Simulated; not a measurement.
# Magnetic state of GdB6 from several starts, part 2 of 2

Wanted: the moments of GdB6 and the energy of each order that was tried.

Plane-wave spin-polarised DFT; first run at PBE with U = 6 eV on Gd f; each input names its own settings.

So far, largest site moment (μB): step 2 (run 1 (ferro +)) 7.04; step 3 (start 2: antiferro q=(1/2,1/2,1/2) +−) 7.06.

**4. Start 3: antiferro q=(0,0,1/2) +− (continued)**

Level of this step: PBE with U = 6 eV on Gd f; plane-wave spin-polarised DFT, collinear, default PAW files, self-consistent single point.

Site moment by atom:

| atom | site moment (μB) |
| --- | --- |
| Gd1 | 7.07 |
| Gd2 | -7.07 |
| B3 | 0.00 |
| B4 | 0.00 |
| B5 | 0.00 |
| B6 | 0.00 |
| B7 | 0.00 |
| B8 | 0.00 |
| B9 | 0.00 |
| B10 | 0.00 |
| B11 | -0.01 |
| B12 | 0.01 |
| B13 | 0.01 |
| B14 | -0.01 |

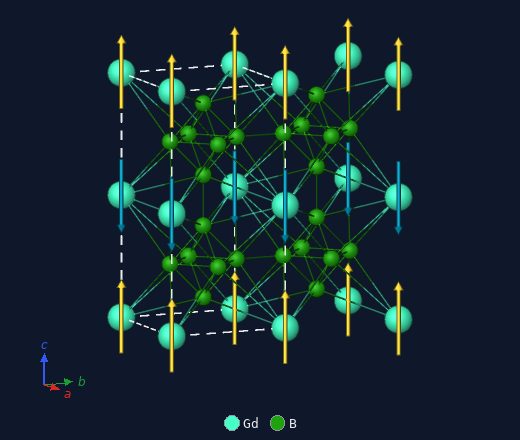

Site moment as arrows, the longest 7.07 μB. Up and down stand for the sign. Arrows give size and sign along the axis of quantisation, drawn up and down the page. The two directions have two colours. 1×2×1 cells are drawn. Some periodic images of atoms are drawn too.

The run ends antiferromagnetic, with moments up to 7.07 μB, 1.14 meV an atom below the first run in free energy.

**5. Run 4 (antiferro q=(0,1/2,1/2) +−)**

This order needs a doubled cell of 14 atoms.

This run holds the same structure in another cell (b 4.112 → 8.224 Å, c 8.224 → 5.815 Å, α 90.0 → 45.0°).

The input, input.yaml:

```yaml
crystal:
  lattice:
    - [4.112, 0.0, 0.0]
    - [0.0, 8.224, 0.0]
    - [0.0, 4.112, 4.112]
  atoms:
    - { symbol: Gd, position: [0.0, 0.0, 0.0], spin: 7.0 }
    - { symbol: Gd, position: [0.0, 0.5, 0.0], spin: -7.0 }
    - { symbol: B, position: [0.207, 0.0, 0.5] }
    - { symbol: B, position: [0.207, 0.5, 0.5] }
    - { symbol: B, position: [0.5, 0.8535, 0.5] }
    - { symbol: B, position: [0.5, 0.3535, 0.5] }
    - { symbol: B, position: [0.793, 0.0, 0.5] }
    - { symbol: B, position: [0.793, 0.5, 0.5] }
    - { symbol: B, position: [0.5, 0.1465, 0.5] }
    - { symbol: B, position: [0.5, 0.6465, 0.5] }
    - { symbol: B, position: [0.5, 0.1465, 0.207] }
    - { symbol: B, position: [0.5, 0.6465, 0.207] }
    - { symbol: B, position: [0.5, 0.8535, 0.793] }
    - { symbol: B, position: [0.5, 0.3535, 0.793] }
magnetization:
  spin_polarized: true
kpoints:
  mp_grid: { grid: [10, 5, 10] }
hamiltonian:
  xc: pbe
  hubbard: { sites: [{ species: Gd, l: f, u_eff: 6.0 }] }
scf:
  occupations: { method: fermi_dirac, width: 0.05 }
  lower_state_search: "off"
checkpoint:
  write: ground.run
  compress: false
  write_wavefunctions: false
  write_every: 100000
```

The run is started by

```sh
dft run input.yaml --threads 4 --pin off --max-ram 8192MiB --backend cpu --events-out ev --progress --plain --runs-dir out
```

Numbers of over 12 decimals in the logs are rounded to 6 here.

What it wrote:

```text
[...]
Crystal: 14 atoms, lattice volume = 139.056 Å³
Basis set: ecut = 420 eV, 2713 PW (Γ)
Bands: 57, of which v1, the nominal top of the filled ones, is band 36 counted from 1 (35 counted from 0)
Symmetry: 16 space group operations
[...]
k-points: 72 of 500
[...]
Starting moments: Σ|m| = 14 μB on 2 of 14 sites
[...]
Free energy (F): -20540.652761 eV
[...]
Internal energy: -20540.637643 eV  (E = F + TS)
E sigma→0 (E₀):  -20540.645202 eV
Entropy (-TS):   -0.015118 eV (-1.080 meV/atom)
Fermi energy:    12.787536 eV
[...]
Occupation matrices written to <dir>
[key lines of the parts left out:]
SCF converged after 13 iterations
Magnetization: 0.0000 μB (36.0000 up, 36.0000 down)
```

Run time: 15 s. Hardware: 4 threads of Arm Neoverse V2, shared host; peak memory 1.3 GiB.

The run ends antiferromagnetic, with moments up to 7.06 μB, 1.49 meV an atom below the first run in free energy.

**6. The states side by side**

Lowest of the starts tried; no proof of the ground state. Ranking, by row:

```
                 typed order        final state  order kept  energy over the lowest (meV an atom)  energy (meV a magnetic atom)  largest moment (μB)  net moment (μB a cell)  atoms
  antiferro q=(0,1/2,1/2) +-  antiferromagnetic         yes                                     0                             0                7.064                       0     14
    antiferro q=(0,0,1/2) +-  antiferromagnetic         yes                                 0.353                         2.471                7.068                       0     14
antiferro q=(1/2,1/2,1/2) +-  antiferromagnetic         yes                                 0.488                         3.418                7.063                       0     14
                     ferro +      ferromagnetic         yes                                 1.492                         10.44                7.044                   7.104      7
```

**7. Check by the couplings**

Couplings from a run on the lowest state (constrained moments), the nearest shells, then any above a tenth of the largest J:

```
 pair  distance (Å)  mean J (meV)  range within the shell (meV)
Gd–Gd          4.11        -0.848                        0.0083
Gd–Gd          5.82        -0.489                         0.023
Gd–Gd          7.12        0.0638                             0
Gd–Gd          8.22         0.221                         0.034
Gd–Gd          9.19        0.0877                             0
```

With E = −Σ J e·e over ordered pairs, summed pair by pair out to 10.07 Å, the orders cost (meV a magnetic atom):

```csv
typed order,self-consistent,from the couplings
"antiferro q=(0,1/2,1/2) +-",0.0,0.0
"antiferro q=(0,0,1/2) +-",2.5,3.2
"antiferro q=(1/2,1/2,1/2) +-",3.4,5.8
ferro +,10.4,10.7
```

**8. Outcome**

```yaml
lowest_state_found: antiferromagnetic (typed antiferro q=(0,1/2,1/2) +−)
largest_site_moment_in_that_state: 7.06 μB
net_moment_a_cell_in_that_state: 0 μB
next_state: antiferromagnetic, 2.47 meV a magnetic atom higher
```

Of the runs that finished, the antiferromagnetic state from the start «antiferro q=(0,1/2,1/2) +−» lies lowest, with moments up to 7.06 μB, 2.5 meV a magnetic atom below the next, another antiferromagnetic state. The moments on Gd change by no more than 1 % between the orders, so they keep their size. A coupling run on the lowest state with moments reads a negative rotation (-4.2 meV a cell at q = (-0.50, 0.40, -0.50) of its cell, a point of a coarse mesh), so another order, collinear or not, may lie lower; for orders in the ranking the self-consistent energies outweigh this reading. The couplings rank the orders as the self-consistent runs do; the largest miss is 2.37 meV, on an order at 3.42 meV.

**Limits.** Only free energies at a smearing of 0.05 eV are compared; with states at the Fermi level the differences shift at zero width. Only 4 distinct end states were reached, which is no proof of the ground state: further patterns and wavevectors are not in the ranking. The cell is a database entry; whether it is the phase that this substance takes at low temperature was not checked, so the results belong to this structure alone. The program's own search for lower states was off in the run that this rests on. The 4f shell is half filled, so it carries no orbital moment to first order.

[Logs and program files are shortened in this print: banners, set-up blocks, solver, clock and traceback lines can be left out without a mark of their own.]

[Logs are printed without paths, hosts, clocks, repeated set-up lines and the standing remarks that a program may print on its own settings, such as how far it seeks lower states.]

[Hosts, paths, dates, database ids (printed as entryN), source tags and the programs' standing remarks are cut or masked in the printed files.]

[Where a cell is said to come from a database of computed structures, the database is the Materials Project.]
